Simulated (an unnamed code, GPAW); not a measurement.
# Energy-loss spectra of Te2Au (model structure) at finite momentum

What would EELS show for Te2Au (model structure) at finite q? The structure is a model built here, which may or may not match a known phase. The cell is first relaxed with the unnamed code.

Program: GPAW 26.7.0. Level of theory: DFT, RPBE, plane-wave PAW (GPAW data sets), scalar-relativistic, RPA, finite momentum transfer. Results are calculated unless marked as measured.

### Step 1. Starting point

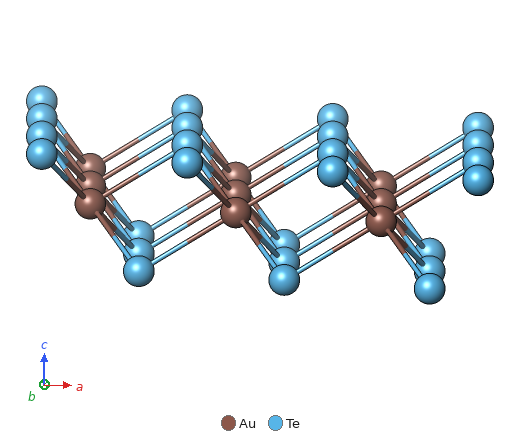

The cell as given, nearly edge on (gold brown, tellurium blue). 3×3×1 cells are drawn. Bonds to atoms that aren't drawn are left out. Some periodic images of atoms are drawn too.

The cell holds 3 atoms: 1 Au and 2 Te. Cell: a = 4.029 Å, b = 4.029 Å, c = 29.452 Å, α = 90.0°, β = 90.0°, γ = 120.0°. All Cu replaced by Au in a single layer of CuTe2. Vacuum lies along c. The height across the vacuum is the one that the program set for its solve, not the one typed.

### Step 2. Relaxation

Spectra hang on bond lengths, so the cell is first brought to its minimum.

This step: DFT, RPBE, plane-wave PAW, default files, scalar-relativistic, relaxation (unnamed code).

Contents of input.yaml:

```yaml
crystal:
  lattice:
    - [4.0289933218, -5.8e-09, 0.0]
    - [-2.0144966559, 3.4892105713, 0.0]
    - [0.0, 0.0, 18.80137637]
  atoms:
    - { symbol: Au, position: [0.3333333333, 0.6666666667, 0.5] }
    - { symbol: Te, position: [0.0, 0.0, 0.57515659] }
    - { symbol: Te, position: [0.6666666667, 0.3333333333, 0.42484341] }
  periodic: [true, true, false]
kpoints:
  mp_grid: { grid: [7, 7, 1] }
scf:
  occupations: { method: fermi_dirac, width: 0.05 }
hamiltonian:
  xc: rpbe
output:
  forces: true
  stress: true
relax:
  f_tol: 0.02
  max_steps: 50
  cell: {}
```

Command:

```sh
$ dft run input.yaml --threads 1 --pin off --max-ram 4096MiB --backend cpu --events-out ev --progress --plain --runs-dir out
```

Numbers of over 12 decimals in the logs are rounded to 6 here.

The program printed:

```text
[...]
F+E_penalty+E_count = -27140.81357314 eV   max|allowed force component| = 4.072e-3 eV/Å   (the final SCF, on the basis selected at the relaxed cell)
  cell:  # Å, volume = 422.7179 Å³
    - [4.071001, -5.8470857978710805e-9, 0]
    - [-2.035500, 3.525590, 0]
    - [0, 0, 29.452189]
  atoms:
    - { symbol: Au, position: [0.333333, 0.666667, 0.319185] }
    - { symbol: Te, position: [0, -2.3149582571387085e-18, 0.372103] }
    - { symbol: Te, position: [0.666667, 0.333333, 0.266267] }
[key lines of the parts left out:]
SCF converged after 7 iterations
Free energy (F): -27140.813573 eV
Fermi energy:    -4.566551 eV
P = ½ c Tr σ = 0.0387 N/m
```

The job ended after 28 s (1 thread of Arm Neoverse V2, shared host; peak memory 0.57 GiB).

With the open boundary the program solves in a cell lengthened to 29.5 Å along the normal; volumes below are of that cell.

The steps of the relaxation:

```csv
step,energy less that of the first step (eV),largest force component (eV/Å),volume (Å³)
1,0.0000,1.4448,414.04
2,-0.2232,0.2859,420.52
3,-0.2356,0.0552,421.87
4,-0.2360,0.0041,422.72
5*,-0.2364,0.0041,422.72
```

Relaxation steps marked * repeat the geometry before them on a plane-wave basis chosen anew for their cell, so energy and pressure can jump there.

The run keeps the 12 symmetry operations that it works with, so distortions that break them were not tested.

| cell as run | before | after | change |
| --- | --- | --- | --- |
| a (Å) | 4.029 | 4.071 | +1.0 % |
| b (Å) | 4.029 | 4.071 | +1.0 % |

The atoms that moved most (Å, along periodic axes as changes of fractional coordinates times the final cell, across vacuum about the mean position):

```
atom     dx     dy      dz  length
 Te3  0.000  0.000  -0.146   0.146
 Te2  0.000  0.000   0.146   0.146
```

The relaxed structure:

```
Au Te
1.0
     4.07100    0.00000    0.00000
    -2.03550    3.52559    0.00000
     0.00000    0.00000   29.45219
Au Te
1 2
Cartesian
  0.0000 2.3504 9.4007
  0.0000 0.0000 10.9592
  2.0355 1.1752 7.8421
```

The relaxation ends with a largest force component of 0.0041 eV/Å.

### Step 3. Ground state

The self-consistent density comes first; it also tells whether there is a gap, which decides the occupations and the need for a Drude term.

This step: DFT, RPBE, plane-wave PAW (GPAW data sets), scalar-relativistic, ground state (GPAW 26.7.0).

The cell differs from the one that the last finished run ended in (c 29.452 → 18.801 Å).

Contents of gs.py:

```python
from ase import Atoms
from ase.dft.bandgap import bandgap
from gpaw import GPAW, PW, FermiDirac

atoms = Atoms(['Au', 'Te', 'Te'],
              cell=[[4.071000784125, -0.000000005816, 0.000000000000],
                    [-2.035500387026, 3.525590100786, 0.000000000000],
                    [0.000000000000, 0.000000000000, 18.801376370000]],
              scaled_positions=[[0.333333333333, 0.666666666667, 0.500000000000],
                                [0.000000000000, 1.000000000000, 0.582895868300],
                                [0.666666666667, 0.333333333333, 0.417104131700]],
              pbc=[True, True, False])
atoms.calc = GPAW(mode=PW(500), xc='RPBE', kpts={'size': (6, 6, 1), 'gamma': True},
                  occupations=FermiDirac(0.05), maxiter=150, txt='gs.txt')
print('energy (eV)', atoms.get_potential_energy())
print('Fermi level (eV)', atoms.calc.get_fermi_level())
print('valence electrons', atoms.calc.get_number_of_electrons())
print('gap (eV)', bandgap(atoms.calc, output=None)[0])
print('direct gap (eV)', bandgap(atoms.calc, direct=True, output=None)[0])
atoms.calc.write('gs.gpw')
```

Command:

```sh
$ OMP_NUM_THREADS=1 python gs.py
```

The program printed:

```text
__  _  _
 | _ |_)|_||  |
 |__||  | ||/\| - 26.7.0

Versions:
  Python: 3.12.14
  ASE:    3.29.0
  Numpy:  2.5.5
  Scipy:  1.18.1
  Libxc:  7.0.0

Input parameters:
  mode=PW(ecut=500.0),
  kpts=MonkhorstPack(size=(6, 6, 1), gamma=True),
  maxiter=150,
  occupations=Occupations(name='fermi-dirac', width=0.05, fixmagmom=False),
  xc=XC(name='RPBE')

Diagonalizing LCAO Hamiltonian
Converting LCAO to pw mode

         Te

[...]
|          0 |       -13.400 |     2.000 |
|        ... |               |           |
|          3 |        -6.686 |     2.000 |
|          4 |        -6.649 |     2.000 |
[...]
|         15 |         3.197 |     0.000 |
|         16 |         3.344 |     0.000 |

No gap
No difference between direct/indirect transitions
vacuum-level: 3.510  # V

--- standard output ---
energy (eV) -7.905966
Fermi level (eV) -1.047572
valence electrons 23.0
gap (eV) 0.0
direct gap (eV) 0.0
[key lines of the parts left out:]
Converged in 10 steps
Free energy:      -7.933308
dipole moment: (-25.213519, 14.556887, -0.000582)  # |e|*Ang
```

Numbers from this step:

| Property | Result |
| --- | --- |
| energy | -7.906 eV |
| Fermi energy | -1.048 eV |
| electrons | 23 |

There are states at the Fermi level within the smearing, so the occupations stay smeared.

### Step 4. Bands for the response

At the fixed density, many empty bands are solved on the mesh of the response, since the spectrum sums over them.

This step: DFT, RPBE, plane-wave PAW (GPAW data sets), scalar-relativistic, bands at fixed density (GPAW 26.7.0).

Contents of nscf.py:

```python
from ase.dft.bandgap import bandgap
from gpaw import GPAW, FermiDirac

calc = GPAW('gs.gpw').fixed_density(kpts={'size': (24, 24, 1), 'gamma': True}, nbands=60, convergence={'bands': 54},
                                    occupations=FermiDirac(0.05), txt='nscf.txt')
print('gap (eV)', bandgap(calc, output=None)[0])
print('direct gap (eV)', bandgap(calc, direct=True, output=None)[0])
print('top band over the Fermi level (eV)', min(calc.get_eigenvalues(kpt=k)[53] for k in range(len(calc.get_ibz_k_points()))) - calc.get_fermi_level())
calc.write('full.gpw', mode='all')
```

Command:

```sh
$ OMP_NUM_THREADS=1 python nscf.py
```

The program printed:

```text
Diagonalizing LCAO Hamiltonian
Converting LCAO to pw mode
convergence criteria:
- Maximum integral of absolute [eigenst]ate change: 4e-08 eV^2 / valence electron
maximum number of iterations: 150

SCF iterations
|iter     |      energy | eigst |  dens |
|iter:   1||             | +3.66 |       |
|iter:   2||             | +2.24 |       |
|iter:   3||             | +1.29 |       |
[...]
|iter:  14||             | -6.59 |       |
|iter:  15||             | -7.08 |       |
|iter:  16||             | -7.51c|       |
SCF steps: 16
  __  _  _
 | _ |_)|_||  |
 |__||  | ||/\| - 26.7.0

Versions:
  Python: 3.12.14
  ASE:    3.29.0
  Numpy:  2.5.5
  Scipy:  1.18.1
  Libxc:  7.0.0

Input parameters:
  mode=PW(ecut=500.0),
  convergence={'bands': 54},
  gpts=array([21, 21, 98]),
  kpts=MonkhorstPack(size=(24, 24, 1), gamma=True),
  maxiter=150,
  nbands=60,
  occupations=Occupations(name='fermi-dirac', width=0.05, fixmagmom=False),
  parallel={},
  xc=XC(name='RPBE')

--- standard output ---
gap (eV) 0.0
direct gap (eV) 0.0
top band over the Fermi level (eV) 17.173707
```

### Step 5. Loss at finite momentum

The inverse dielectric function at finite momentum is what electrons and inelastic X-rays measure.

This step: DFT, RPBE, plane-wave PAW (GPAW data sets), scalar-relativistic, RPA, finite momentum transfer (GPAW 26.7.0).

Contents of eels.py:

```python
import numpy as np
from gpaw.response.df import DielectricFunction

df = DielectricFunction('full.gpw', frequencies={'type': 'nonlinear', 'domega0': 0.03, 'omega2': 8},
                        ecut=80,
                        eta=0.1,
                        nbands=54,
                        truncation='2D',
                        txt='df.txt')
for i, q_c in enumerate([[0.0416666667, 0.0416666667, 0.0000000000], [0.0833333333, 0.0833333333, 0.0000000000], [0.2083333333, 0.2083333333, 0.0000000000], [0.3333333333, 0.3333333333, 0.0000000000], [0.5000000000, 0.5000000000, 0.0000000000]]):
    df.get_eels_spectrum(xc='RPA', q_c=np.array(q_c), filename=f'eels_{i}.csv')
```

Command:

```sh
$ OMP_NUM_THREADS=1 python eels.py
```

The program printed:

```text
Using integrator: PointIntegrator
NonLinearFrequencyDescriptor(from 0.000 to 31.481 eV, 400 points)
Nonperiodic BCs:  [False False  True]
Using integrator: PointIntegrator
NonLinearFrequencyDescriptor(from 0.000 to 31.481 eV, 400 points)
Nonperiodic BCs:  [False False  True]
Using integrator: PointIntegrator

Calculating chi0 body with:
    Ground state adapter containing:
    Number of spins: 1
    Number of kpoints: 576
    Number of irreducible kpoints: 61
    Number of completely occupied states: 9
    Number of partially occupied states: 13

    Linear response parametrization:
    q_c: [0.0416666667, 0.0416666667, 0.0]
    Number of frequency points: 400
    Planewave cutoff: 80.0
    Number of bands: 54
    Number of planewaves: 403
    Broadening (eta): 0.1

Integrating chi0 body.

Symmetries of q_c:
    Direct symmetries (Uq -> q): 1
    Indirect symmetries (TUq -> q): 1
In total 2 allowed symmetries.

300 groups of equivalent kpoints. 47.916667% reduction.

Integral kind: spectral function
```

This step gave:

* centre of weight of the strongest loss peak in the window: 7.678 eV

The loss function −Im 1/ε(q,E) has structure finer than the step of the table below, so its rows give means over 1 eV, whole bins alone (the curve runs from 0 to 17.2 eV). Peaks (eV: height): q = 0.13 Å⁻¹ 3.1: 0.743, 6.9: 1.56; q = 0.26 Å⁻¹ 3.5: 0.274, 7.1: 0.732, 10.7: 0.647, 13.3: 0.743; q = 0.64 Å⁻¹ 7.0: 0.221, 16.4: 0.487; q = 1.03 Å⁻¹ 7.0: 0.135, 13.3: 0.243; q = 1.54 Å⁻¹ 13.0: 0.174.

The momentum lies along (0.50, 0.87, 0.00); shown as far as the bands summed reach, 17 eV; for a sheet the height is as the program scales it. Table of loss function −Im 1/ε(q,E) by energy loss; means over each step:

```csv
energy loss (eV),q = 0.13 Å⁻¹,q = 0.26 Å⁻¹,q = 0.64 Å⁻¹,q = 1.03 Å⁻¹,q = 1.54 Å⁻¹
1,0.119,0.0585,0.0221,0.0152,0.00716
2,0.322,0.104,0.0402,0.0223,0.0110
3,0.518,0.197,0.0837,0.0411,0.0149
4,0.346,0.206,0.0937,0.0454,0.0190
5,0.554,0.220,0.0945,0.0386,0.0240
6,0.987,0.438,0.154,0.0574,0.0401
7,1.35,0.619,0.199,0.113,0.0475
8,0.847,0.538,0.171,0.103,0.0519
9,0.864,0.589,0.226,0.113,0.0592
10,0.857,0.559,0.257,0.137,0.0606
11,0.795,0.594,0.257,0.157,0.0787
12,0.790,0.617,0.281,0.183,0.103
13,0.821,0.718,0.335,0.231,0.161
14,0.671,0.665,0.344,0.216,0.151
15,0.586,0.684,0.401,0.236,0.160
16,0.462,0.577,0.447,0.257,0.188
```

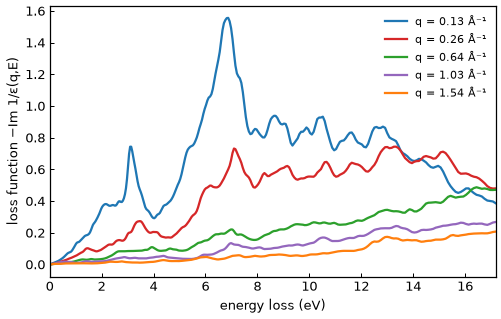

Loss function −Im 1/ε(q,E) against energy loss.

### Step 6. Results

```yaml
centre_of_weight_of_the_strongest_loss_peak_in_the_window: 7.68 eV
```

What this shows: At q = 0.13 Å⁻¹ the loss function has distinct maxima near 6.9 eV, 8.7 eV, 10.5 eV and 12.8 eV. Heights and fine structure depend on the k-mesh and the broadening typed. Spin-orbit coupling is left out although heavy atoms are present. The window ends at 17 eV, and stronger loss can lie above it. 

[Machine, clock and banner lines and Python warnings are left out of the logs.]

[Logs are printed without paths, hosts, clocks, repeated set-up lines and the standing remarks that a program may print on its own settings, such as how far it seeks lower states.]

[Hosts, paths, dates, database ids (printed as entryN), source tags and the programs' standing remarks are cut or masked in the printed files.]
